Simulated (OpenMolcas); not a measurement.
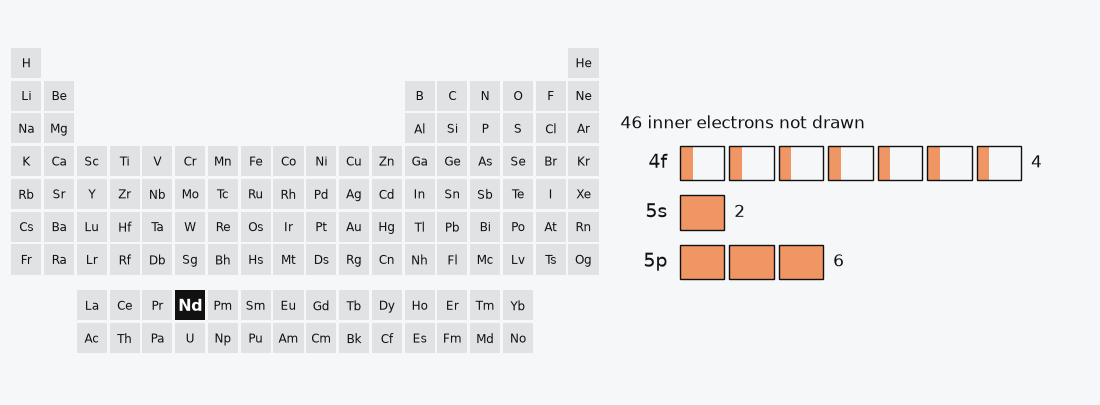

Left, the place of neodymium in the periodic table; right, the outer shells of the leading configuration of the lowest level: a box for each of the 2l + 1 orbitals, shaded by the share of the shell that is filled, with the electron count at the right.

**Multiconfigurational calculation for Nd²⁺ (part 1 of 2)**

- system: Nd²⁺, among 12 point charges of −0.5 e at 2.36 Å, cuboctahedron (Oh), whose field is part of the energies.
- method: state-averaged CASSCF, active space 4 electrons in the shell 4f, basis ANO-RCC-VTZP, DKH2 scalar Hamiltonian, spin-orbit coupling by RASSI with atomic mean-field integrals (OpenMolcas)

The input:
```
&GATEWAY
Coord
1

Nd 0.0 0.0 0.0
Basis=ANO-RCC-VTZP
Group=XYZ
NoMove
AngMom=0.0 0.0 0.0
AMFI
XField
6 Angstrom 0
1.668772 1.668772 0.000000 -0.500000
1.668772 -1.668772 0.000000 -0.500000
0.000000 1.668772 1.668772 -0.500000
0.000000 1.668772 -1.668772 -0.500000
1.668772 0.000000 1.668772 -0.500000
1.668772 0.000000 -1.668772 -0.500000
&SEWARD
&RASSCF
FileOrb=start.orb
Symmetry=1
Spin=5
nActEl=4 0 0
Inactive=15 12
Ras2=0 7
CIRoot=35 35 1
SDav=35
CIMx=300
Iter=120 100
PrWF=0.3
OrbListing=Nothing
MaxOrb=0
SupSym
0
1
21 13 14 15 16 17 18 19 29 30 31 32 33 34 35 36 37 38 39 40 41 42
>>> COPY $Project.JobIph JOB001
&RASSCF
FileOrb=start.orb
Symmetry=1
Spin=3
nActEl=4 0 0
Inactive=15 12
Ras2=0 7
CIRoot=162 162 1
SDav=210
CIMx=300
Iter=120 100
PrWF=0.3
OrbListing=Nothing
MaxOrb=0
CIOnly
SupSym
0
1
21 13 14 15 16 17 18 19 29 30 31 32 33 34 35 36 37 38 39 40 41 42
>>> COPY $Project.JobIph JOB002
&RASSCF
FileOrb=start.orb
Symmetry=1
Spin=1
nActEl=4 0 0
Inactive=15 12
Ras2=0 7
CIRoot=162 162 1
SDav=196
CIMx=300
Iter=120 100
PrWF=0.3
OrbListing=Nothing
MaxOrb=0
CIOnly
SupSym
0
1
21 13 14 15 16 17 18 19 29 30 31 32 33 34 35 36 37 38 39 40 41 42
>>> COPY $Project.JobIph JOB003
&RASSI
NrOfJobIphs=3 33 106 31
1 2 3 4 5 6 7 8 9 10 11 12 13 14 15 16 17 18 19 20 21 22 23 24 25 26 27
28 29 30 31 32 33
1 2 3 4 5 6 7 8 9 10 11 12 13 14 15 16 17 18 19 20 21 22 23 24 25 26 27
28 29 30 31 32 33 34 35 36 37 38 39 40 41 42 43 44 45 46 47 48 49 50 51
52 53 54 55 56 57 58 59 60 61 62 63 64 65 66 67 68 69 70 71 72 73 74 75
76 77 78 79 80 81 82 83 84 85 86 87 88 89 90 91 92 93 94 95 96 97 98 99
100 101 102 103 104 105 106
1 2 3 4 5 6 7 8 9 10 11 12 13 14 15 16 17 18 19 20 21 22 23 24 25 26 27
28 29 30 31
IphNames
JOB001
JOB002
JOB003
EJob
SpinOrbit
DIPRint=1.0
SOCoupling=1000.0
Subsets=2
Property=9
'ANGMOM' 1 'ANGMOM' 2 'ANGMOM' 3 'MLTPL  1' 1 'MLTPL  1' 2 'MLTPL  1' 3
'AMFI' 1 'AMFI' 2 'AMFI' 3
SOProperty=3
'ANGMOM' 1 'ANGMOM' 2 'ANGMOM' 3
```

The file start.orb holds starting orbitals from an earlier step. A driver script formed the levels outside the program, from RASSI's spin-orbit matrix and the active-space energies, averaged over the components of each term or state.

Run as:
```bash
OMP_NUM_THREADS=1 MOLCAS_MEM=2252 MOLCAS_PROJECT=a pymolcas a.inp > a.log  # once for each step of the input, in one work folder
```

Output (extracts):
```
--- SEWARD ---
Basis set label: ND.ANO-RCC...8S7P5D3F2G1H.

      Electronic valence basis set:
      ------------------
      Associated Effective Charge  60.000000 au
      Associated Actual Charge     60.000000 au
      Nuclear Model: Point charge

      Shell  nPrim  nBasis  Cartesian Spherical Contaminant
         s      25       8        X
         p      22       7        X
         d      15       5                 X
         f      11       3                 X
         g       4       2                 X
         h       2       1                 X
                  Relativistic Douglas-Kroll-Hess integrals:
                    - DKH order of Hamiltonian: 2
                    - DKH order of Properties : 0
                  Atomic mean-field integrals
--- RASSCF ---
Wave function specifications:
      -----------------------------

      Number of closed shell electrons          54
      Number of electrons in active shells       4
      Max number of holes in RAS1 space          0
      Max nr of electrons in RAS3 space          0
      Number of inactive orbitals               27
      Number of active orbitals                  7
      Number of secondary orbitals              70
      Spin quantum number                      2.0
      State symmetry                             1
Orbital specifications:
      -----------------------

      Symmetry species                           1   2
                                                ag  au
      Frozen orbitals                            0   0
      Inactive orbitals                         15  12
      Active orbitals                            0   7
      RAS1 orbitals                              0   0
      RAS2 orbitals                              0   7
      RAS3 orbitals                              0   0
      Secondary orbitals                        36  34
      Deleted orbitals                           0   0
      Number of basis functions                 51  53
      Number of CSFs                            35
      Number of root(s) required                35
      Iter CI   SX   CI       RASSCF       Energy    max ROT     max BLB   max BLB  Level Ln srch  Step   QN
          iter iter root      energy       change     param      element    value   shift minimum  type update
 Nr of preliminary CI iterations:   1
      Total energies have been shifted. Add                -9000.00 au
        1   1   16    0  -618.08976383    0.00E+00   1.14E-01*  15  18 1 -6.92E-02*  0.00   0.00    SX    NO
        2   1   13    0  -618.06882475    2.09E-02* -1.38E-01*  15  18 1  8.47E-02*  0.00   0.00    SX    NO
        3   1   16    0  -618.06646841    2.36E-03*  1.96E-01*  15  18 1 -1.08E-01*  0.00   0.00    SX    NO
        4   1   13    0  -617.99395090    7.25E-02* -1.99E-01*  15  18 1  1.58E-01*  0.00   0.00    SX    NO
        5   1   18    0  -618.03592984   -4.20E-02*  1.00E-01*  15  18 1 -1.71E-01*  0.00   0.55    SX   YES
        6   1   13    0  -618.09644967   -6.05E-02*  2.44E-02   15  18 1 -1.44E-02*  0.00   0.90    QN   YES
        7   1   14    0  -618.10039960   -3.95E-03*  8.19E-03    9  18 1 -9.31E-03*  0.00   1.04    QN   YES
        8   1   11    0  -618.10085421   -4.55E-04*  1.56E-03   12  26 1 -1.52E-03*  0.00   1.10    QN   YES
        9   1   10    0  -618.10086059   -6.39E-06*  6.11E-04   18  41 2  3.55E-04*  0.00   0.76    QN   YES
       10   1    9    0  -618.10086175   -1.16E-06*  1.17E-04   16  39 2  9.26E-05   0.00   0.86    QN   YES
       11   1    6    0  -618.10086181   -5.37E-08* -4.04E-05   14  30 2  1.42E-05   0.00   0.93    QN   YES
       12   1    5    0  -618.10086181   -7.46E-10  -1.51E-05   14  37 2 -7.39E-06   0.00   0.74    QN   YES
      Convergence after 12 iterations
       13   1    5    0  -618.10086181   -1.67E-10  -1.51E-05   14  37 2  1.57E-06   0.00   0.74    QN   YES
      Natural orbitals and occupation numbers for root  1
      sym 2:   0.156738   0.843262   0.843262   1.000000   0.156738   0.843262   0.156738
      Natural orbitals and occupation numbers for root  2
      sym 2:   0.202802   0.401961   0.959348   0.820017   0.481864   0.530353   0.603654
      Natural orbitals and occupation numbers for root  3
      sym 2:   0.959347   0.819975   0.603562   0.530478   0.202848   0.402060   0.481728
::    RASSCF root number  1 Total energy:  -9618.16239166
::    RASSCF root number  2 Total energy:  -9618.16187400
::    RASSCF root number  3 Total energy:  -9618.16187400
::    RASSCF root number  4 Total energy:  -9618.16187400
::    RASSCF root number  5 Total energy:  -9618.16128456
::    RASSCF root number  6 Total energy:  -9618.16128456
::    RASSCF root number  7 Total energy:  -9618.16110391
::    RASSCF root number  8 Total energy:  -9618.16110391
::    RASSCF root number  9 Total energy:  -9618.16110391
::    RASSCF root number 10 Total energy:  -9618.16108432
::    RASSCF root number 11 Total energy:  -9618.16056461
::    RASSCF root number 12 Total energy:  -9618.16056461
::    RASSCF root number 13 Total energy:  -9618.16056461
::    RASSCF root number 14 Total energy:  -9618.10119213
::    RASSCF root number 15 Total energy:  -9618.10119213
::    RASSCF root number 16 Total energy:  -9618.10119213
::    RASSCF root number 17 Total energy:  -9618.10086808
::    RASSCF root number 18 Total energy:  -9618.10069468
::    RASSCF root number 19 Total energy:  -9618.10058651
::    RASSCF root number 20 Total energy:  -9618.10058651
::    RASSCF root number 21 Total energy:  -9618.10058651
::    RASSCF root number 22 Total energy:  -9618.06677399
::    RASSCF root number 23 Total energy:  -9618.06677399
::    RASSCF root number 24 Total energy:  -9618.06677399
::    RASSCF root number 25 Total energy:  -9618.06662987
::    RASSCF root number 26 Total energy:  -9618.06662987
::    RASSCF root number 27 Total energy:  -9618.06605841
::    RASSCF root number 28 Total energy:  -9618.06605841
::    RASSCF root number 29 Total energy:  -9618.06605841
::    RASSCF root number 30 Total energy:  -9618.06524612
--- RASSCF ---
Wave function specifications:
      -----------------------------

      Number of closed shell electrons          54
      Number of electrons in active shells       4
      Max number of holes in RAS1 space          0
      Max nr of electrons in RAS3 space          0
      Number of inactive orbitals               27
      Number of active orbitals                  7
      Number of secondary orbitals              70
      Spin quantum number                      1.0
      State symmetry                             1
Orbital specifications:
      -----------------------

      Symmetry species                           1   2
                                                ag  au
      Frozen orbitals                            0   0
      Inactive orbitals                         15  12
      Active orbitals                            0   7
      RAS1 orbitals                              0   0
      RAS2 orbitals                              0   7
      RAS3 orbitals                              0   0
      Secondary orbitals                        36  34
      Deleted orbitals                           0   0
      Number of basis functions                 51  53
      Number of CSFs                           210
      Number of root(s) required               162
      Iter CI   SX   CI       RASSCF       Energy    max ROT     max BLB   max BLB  Level Ln srch  Step   QN
          iter iter root      energy       change     param      element    value   shift minimum  type update
 Nr of preliminary CI iterations:   1
        1   1    0    0 -9618.01926024    0.00E+00   0.00E+00   13  35 2 -6.39E-03*  0.00   0.00    SX    NO
      Natural orbitals and occupation numbers for root  1
      sym 2:   0.598099   0.598099   0.558314   0.530761   0.598099   0.558314   0.558314
      Natural orbitals and occupation numbers for root  2
      sym 2:   0.605531   0.531755   0.605528   0.587272   0.544339   0.581221   0.544354
      Natural orbitals and occupation numbers for root  3
      sym 2:   0.582764   0.544935   0.604122   0.606822   0.553365   0.585386   0.522607
::    RASSCF root number  1 Total energy:  -9618.08988174
::    RASSCF root number  2 Total energy:  -9618.08986625
::    RASSCF root number  3 Total energy:  -9618.08986625
::    RASSCF root number  4 Total energy:  -9618.08986625
::    RASSCF root number  5 Total energy:  -9618.08986324
::    RASSCF root number  6 Total energy:  -9618.08986324
::    RASSCF root number  7 Total energy:  -9618.08986324
::    RASSCF root number  8 Total energy:  -9618.08981642
::    RASSCF root number  9 Total energy:  -9618.08981642
::    RASSCF root number 10 Total energy:  -9618.08981642
::    RASSCF root number 11 Total energy:  -9618.08981642
::    RASSCF root number 12 Total energy:  -9618.08981642
::    RASSCF root number 13 Total energy:  -9618.08970700
::    RASSCF root number 14 Total energy:  -9618.08970700
::    RASSCF root number 15 Total energy:  -9618.08970700
::    RASSCF root number 16 Total energy:  -9618.07019593
::    RASSCF root number 17 Total energy:  -9618.07019593
::    RASSCF root number 18 Total energy:  -9618.07019593
::    RASSCF root number 19 Total energy:  -9618.07006641
::    RASSCF root number 20 Total energy:  -9618.07006641
::    RASSCF root number 21 Total energy:  -9618.07006641
::    RASSCF root number 22 Total energy:  -9618.06956275
::    RASSCF root number 23 Total energy:  -9618.06956275
::    RASSCF root number 24 Total energy:  -9618.06946619
::    RASSCF root number 25 Total energy:  -9618.06946619
::    RASSCF root number 26 Total energy:  -9618.06946619
::    RASSCF root number 27 Total energy:  -9618.06250952
::    RASSCF root number 28 Total energy:  -9618.06250952
::    RASSCF root number 29 Total energy:  -9618.06224258
::    RASSCF root number 30 Total energy:  -9618.06224258
--- RASSCF ---
Wave function specifications:
      -----------------------------

      Number of closed shell electrons          54
      Number of electrons in active shells       4
      Max number of holes in RAS1 space          0
      Max nr of electrons in RAS3 space          0
      Number of inactive orbitals               27
      Number of active orbitals                  7
      Number of secondary orbitals              70
      Spin quantum number                      0.0
      State symmetry                             1
Orbital specifications:
      -----------------------

      Symmetry species                           1   2
                                                ag  au
      Frozen orbitals                            0   0
      Inactive orbitals                         15  12
      Active orbitals                            0   7
      RAS1 orbitals                              0   0
      RAS2 orbitals                              0   7
      RAS3 orbitals                              0   0
      Secondary orbitals                        36  34
      Deleted orbitals                           0   0
      Number of basis functions                 51  53
      Number of CSFs                           196
      Number of root(s) required               162
      Iter CI   SX   CI       RASSCF       Energy    max ROT     max BLB   max BLB  Level Ln srch  Step   QN
          iter iter root      energy       change     param      element    value   shift minimum  type update
 Nr of preliminary CI iterations:   1
        1   1    0    0 -9617.95861328    0.00E+00   0.00E+00   13  35 2 -1.10E-02*  0.00   0.00    SX    NO
      Natural orbitals and occupation numbers for root  1
      sym 2:   0.330453   0.276456   0.739861   0.896468   0.333877   0.683149   0.739737
      Natural orbitals and occupation numbers for root  2
      sym 2:   0.330255   0.740054   0.682923   0.896461   0.330347   0.740047   0.279915
      Natural orbitals and occupation numbers for root  3
      sym 2:   0.330450   0.333865   0.739861   0.896468   0.276469   0.739739   0.683148
::    RASSCF root number  1 Total energy:  -9618.04677896
::    RASSCF root number  2 Total energy:  -9618.04677896
::    RASSCF root number  3 Total energy:  -9618.04677896
::    RASSCF root number  4 Total energy:  -9618.04642128
::    RASSCF root number  5 Total energy:  -9618.04642128
::    RASSCF root number  6 Total energy:  -9618.04627797
::    RASSCF root number  7 Total energy:  -9618.04627797
::    RASSCF root number  8 Total energy:  -9618.04627797
::    RASSCF root number  9 Total energy:  -9618.04615454
::    RASSCF root number 10 Total energy:  -9618.04591161
::    RASSCF root number 11 Total energy:  -9618.04591161
::    RASSCF root number 12 Total energy:  -9618.04591161
::    RASSCF root number 13 Total energy:  -9618.04540995
::    RASSCF root number 14 Total energy:  -9618.04540995
::    RASSCF root number 15 Total energy:  -9618.04540995
::    RASSCF root number 16 Total energy:  -9618.04540479
::    RASSCF root number 17 Total energy:  -9618.04540479
::    RASSCF root number 18 Total energy:  -9618.03309138
::    RASSCF root number 19 Total energy:  -9618.03309138
::    RASSCF root number 20 Total energy:  -9618.03309138
::    RASSCF root number 21 Total energy:  -9618.03278043
::    RASSCF root number 22 Total energy:  -9618.03278043
::    RASSCF root number 23 Total energy:  -9618.02397191
::    RASSCF root number 24 Total energy:  -9618.02324398
::    RASSCF root number 25 Total energy:  -9618.02324397
::    RASSCF root number 26 Total energy:  -9618.02324397
::    RASSCF root number 27 Total energy:  -9618.02269320
::    RASSCF root number 28 Total energy:  -9618.02269320
::    RASSCF root number 29 Total energy:  -9618.02227642
::    RASSCF root number 30 Total energy:  -9618.02227642
```

(Continued in part 2.) Outcome of the run: converged.

Timing: the OpenMolcas run behind this needed 77 s of wall time on one thread of Intel Xeon Platinum 8488C (Sapphire Rapids). The host was shared with other jobs.
